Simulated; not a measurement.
**Mg2H2O3 (P-3m1): band structure in Python**

Does Mg2H2O3 (P-3m1) have a gap, and where are its band edges? The task is a band structure, for Mg2H2O3 (P-3m1).

The COD entry that gives the cell may itself be a prediction, so a difference from it is no test against experiment.

Computed with the Python package of the program. Level of theory: DFT PBEsol, plane waves, PAW.

**1. The system**

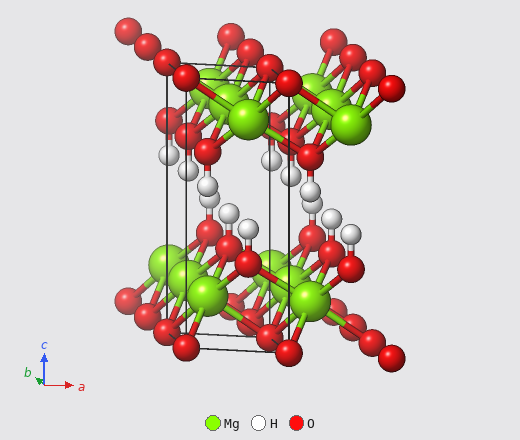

The starting structure, viewed slightly off an axis; magnesium green, hydrogen white, oxygen red. 2×3×1 cells are drawn. Atoms on cell faces are repeated.

No structure file is read: the coordinates are typed or built in the script.

**2. Script**

Contents of mg2h2o3_bands.py:

```python
"""Band structure of Mg2H2O3."""

from dataclasses import dataclass
from pathlib import Path
import warnings

import dft as az
from ase.io.cube import read_cube_data
from ase.units import Bohr
import matplotlib.pyplot as plt
import numpy as np
from pymatgen.core import Lattice, Structure
from pymatgen.io.ase import AseAtomsAdaptor


@dataclass
class Settings:
    mixing_beta: float = 0.7
    smearing: str = "Fixed"
    kgrid: tuple[int, ...] = (5, 5, 2)
    xc: str = "PBEsol"
    scf_tol: float = 1e-07
    extra_bands: int = 8


settings = Settings()

warnings.simplefilter("ignore", az.DeckWarning)

pmg_structure = Structure(
    Lattice([(3.085, 0.0, 0.0), (-1.5425, 2.671688, 0.0), (0.0, 0.0, 7.71)]),
    ["Mg", "Mg", "H", "H", "O", "O", "O"],
    [
        (2 / 3, 1 / 3, 0.8399),
        (1 / 3, 2 / 3, 0.1601),
        (1 / 3, 2 / 3, 0.5666),
        (2 / 3, 1 / 3, 0.4334),
        (1 / 3, 2 / 3, 0.6949),
        (2 / 3, 1 / 3, 0.3051),
        (0.0, 0.0, 0.0),
    ],
)
structure = az.Crystal.from_ase(AseAtomsAdaptor.get_atoms(pmg_structure))

# vertices of the path, as fractions of the reciprocal vectors
path = [
    ("G", (0.0, 0.0, 0.0)),
    ("M", (0.5, 0.0, 0.0)),
    ("K", (0.33333, 0.33333, 0.0)),
    ("G", (0.0, 0.0, 0.0)),
    ("A", (0.0, 0.0, 0.5)),
]
setup = structure.calculation()
setup = setup.mixing("msr1", beta=settings.mixing_beta)
setup = setup.occupations(settings.smearing).kpoints(*settings.kgrid)
setup = setup.functional(settings.xc).accuracy("medium")
setup = setup.basis(35 * az.Ry, density_ratio=4)
setup = setup.eigensolver("davidson", full_accuracy=True)
setup = setup.scf(tolerance=settings.scf_tol, lower_state_search="off")
setup = setup.band_structure([point for _, point in path], intervals=10)
setup = setup.scf(extra_bands=settings.extra_bands).density()
setup = setup.output_files(volumetric_format="cube")
res = setup.run(threads=1, pin="off")
report = res.report

print("%-22s %14.5f eV" % ("F = E - TS", report["free_energy_ev"]))
print("%-22s %14.5f eV" % ("E", report["internal_energy_ev"]))
print("%-22s %14.5f eV" % ("Harris-Foulkes", report["harris_foulkes_ev"]))
print("%-22s %14.5f eV" % ("Fermi level", report["fermi_energy_ev"]))

# cube files hold the density in electrons per cubic bohr
folder = Path(res.write_results("cubes"))
print("\n".join((folder / "rho.cube").read_text().splitlines()[: 6 + 6]))
values, cube_atoms = read_cube_data(str(folder / "rho.cube"))
print("electrons from the file:", round(values.mean() * cube_atoms.get_volume() / Bohr ** 3, 3))

bands = res.band_structure()
fermi = bands.fermi_energy_ev
print(f"zero of the bands: {fermi:.3f} eV, the Fermi level found on the SCF mesh")
reciprocal = 2 * np.pi * np.linalg.inv(res.lattice.cell_ang).T
steps = np.linalg.norm(np.diff(bands.kpoints_frac @ reciprocal, axis=0), axis=1)
distance = np.concatenate([[0], np.cumsum(steps)])
fig, ax = plt.subplots(figsize=(5, 4))
for channel, colour in zip(bands.channels, ("C0", "C3")):
    ax.plot(distance, channel.eigenvalues_ev - fermi, colour, lw=1)
ax.set_xticks(distance[::10], [label for label, _ in path])
ax.set(ylim=(-4, 4), ylabel="E - E_F (eV)", xlim=(0, distance[-1]))
ax.grid(axis="x")
fig.savefig("bands.png", dpi=100)
first = bands.channels[0].eigenvalues_ev - fermi
near = np.argsort(np.abs(first.mean(axis=0)))[:4]
for band in sorted(near):
    print(f"band {band + 1}: {first[:, band].min():.3f} to {first[:, band].max():.3f} eV")
```

**3. The input behind the calls**

The package turns the script's settings into the engine's input:

```yaml
crystal:
  lattice:
    - [3.085, 0.0, 0.0]
    - [-1.5425, 2.671688, 0.0]
    - [0.0, 0.0, 7.71]
  atoms:
    - { symbol: Mg, position: [0.6666666666666666, 0.3333333333333333, 0.8399] }
    - { symbol: Mg, position: [0.3333333333333333, 0.6666666666666666, 0.1601] }
    - { symbol: H, position: [0.3333333333333333, 0.6666666666666666, 0.5666] }
    - { symbol: H, position: [0.6666666666666666, 0.3333333333333333, 0.4334] }
    - { symbol: O, position: [0.3333333333333333, 0.6666666666666666, 0.6949] }
    - { symbol: O, position: [0.6666666666666666, 0.3333333333333333, 0.3051] }
    - { symbol: O, position: [0.0, 0.0, 0.0] }
accuracy: medium
basis:
  ecutwfc: 476.19925930478996
  ecutrho_ratio: 4
kpoints:
  mp_grid:
    grid: [5, 5, 2]
  band_path:
    path:
      - [0.0, 0.0, 0.0]
      - [0.5, 0.0, 0.0]
      - [0.33333, 0.33333, 0.0]
      - [0.0, 0.0, 0.0]
      - [0.0, 0.0, 0.5]
    npoints: 10
hamiltonian:
  xc: pbesol
scf:
  n_extra_bands: 8
  convergence:
    dr2_threshold: 1.0e-07
  lower_state_search: "off"
  mixing:
    algorithm: msr1
    beta: 0.7
  occupations:
    method: fixed
  eigensolver:
    kind: davidson
    full_accuracy: true
output:
  write_density: true
  volumetric_format: cube
```

**4. Running it**

Command:

```bash
$ python mg2h2o3_bands.py
```

The log of the run:

```text
F = E - TS                -5544.42656 eV
E                         -5544.42656 eV
Harris-Foulkes            -5544.42656 eV
Fermi level                   4.14893 eV
dft rho
values in e/bohr^3 (x slowest, z fastest)
    7    0.000000    0.000000    0.000000
   24    0.242909    0.000000    0.000000
   24   -0.121454    0.210365    0.000000
   60    0.000000    0.000000    0.242830
   12   12.000000    2.914902    1.682920   12.237165
   12   12.000000    0.000000    3.365839    2.332623
    1    1.000000    0.000000    3.365839    8.255242
    1    1.000000    2.914902    1.682920    6.314546
    8    8.000000    0.000000    3.365839   10.124546
    8    8.000000    2.914902    1.682920    4.445242
electrons from the file: 40.0
zero of the bands: 4.149 eV, the Fermi level found on the SCF mesh
band 17: -2.291 to -0.320 eV
band 18: -1.712 to -0.320 eV
band 19: -1.679 to 0.000 eV
band 20: -0.669 to 0.000 eV
```

Wall time 6.5 s (1 thread of Arm Neoverse V2, shared host); peak memory 0.43 GiB.

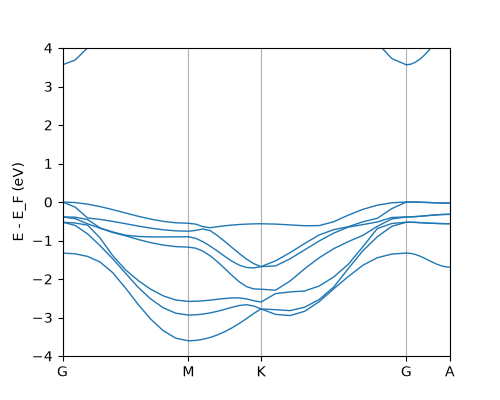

bands.png, as the script drew it.

**5. The run's own record**

The report of the run holds:

| item | value |
| --- | --- |
| SCF cycles in all | 7 |
| k-points solved | 10 |
| plane waves | 1515 |
| bands | 28 |
| valence electrons | 40 |
| free energy (eV) | -5544.42656 |
| Fermi level (eV) | 4.149 |
| lowest empty less highest filled level on the mesh, by band count (eV) | 3.563 |

**6. Band structure**

The run's results hold a band table, bands.tsv.

bands.tsv at the labelled points (eV, zero at the valence-band top; the bands nearest the gap):

| point | band 17 | band 18 | band 19 | band 20 | band 21 | band 22 | band 23 | band 24 |
| --- | --- | --- | --- | --- | --- | --- | --- | --- |
| Γ | -0.39 | -0.39 | 0.00 | 0.00 | 3.56 | 6.53 | 8.29 | 10.26 |
| M | -1.17 | -0.90 | -0.76 | -0.55 | 7.39 | 7.82 | 8.76 | 10.32 |
| K | -2.27 | -1.68 | -1.68 | -0.57 | 8.23 | 8.23 | 10.16 | 10.96 |
| Γ | -0.39 | -0.39 | 0.00 | 0.00 | 3.56 | 6.53 | 8.29 | 10.26 |
| A | -0.32 | -0.32 | -0.03 | -0.03 | 4.44 | 5.53 | 8.25 | 10.62 |

Highest filled and lowest empty level along the path:

```
distance (1/Å)  highest filled (eV)  lowest empty (eV)
          0.00                 0.00               3.56
          0.47                -0.20               4.88
          0.94                -0.50               6.66
          1.31                -0.64               7.44
          1.58                -0.60               7.77
          1.85                -0.57               8.23
          2.40                -0.61               6.27
          2.94                -0.08               4.13
          3.29                 0.00               3.63
          3.46                -0.02               4.05
          3.62                -0.03               4.44
```

**7. What came out**

| quantity | value |
| --- | --- |
| free energy | -5544.4266 eV (-792.0609 eV/atom) |
| gap on the path | 3.56 eV, direct |
| valence top / conduction bottom | at Γ / at Γ |

What this shows: Along this path the gap is 3.56 eV and direct, from the valence top at Γ to the conduction bottom at Γ. Only differences from the Fermi energy are physical; the zero of the scale is a convention. Densities and potentials on the grid are those of the valence electrons, and inside the cores they hang on the potentials used. Levels are Kohn-Sham eigenvalues on this mesh.
